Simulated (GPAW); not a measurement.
System: Te (space group P3_121).

How it was computed, with GPAW 26.7.0: PAW DFT in plane waves, on a grid or in atomic orbitals, no spin polarisation; energies at scaled volumes of the given cell, shape and fractions fixed, counted from the fit's minimum, third-order Birch-Murnaghan fit. All runs: no spin polarisation.

| setting | value |
| --- | --- |
| k mesh | 5×5×3 |
| occupations | Fermi–Dirac |
| smearing width | 0.05 eV |
| wave cutoff | 600 eV |

Settings that differ: PBE: potentials PAW-data-sets-made-by gpaw-setup-for-the-functional; vdW-DF-cx: potentials GPAW-PAW-data-sets-(gpaw-data-1.2.1).

Predict the energy against volume, with one curve for each functional. The cases: PBE; vdW-DF-cx.

The fitted equilibrium volumes, smallest first, are vdW-DF-cx 33.577, PBE 34.730 Å³/atom. The fitted bulk moduli, smallest first, are PBE 45.3, vdW-DF-cx 51.4 GPa.

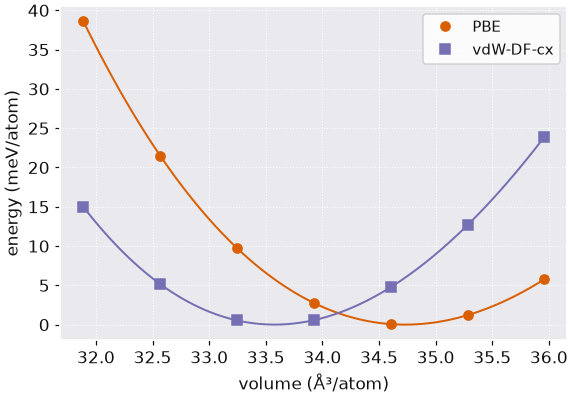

Note: shape and atomic fractions are frozen while scaling, which makes layered, chain and framework solids too stiff.

Wall-clock times with 3 atoms in the input: PBE equation of state, 2.5 min on one thread of Arm Neoverse V2; vdW-DF-cx equation of state, 3.2 min on one thread of Arm Neoverse V1. Each time covers all that its run computed. The hosts were shared with other jobs.
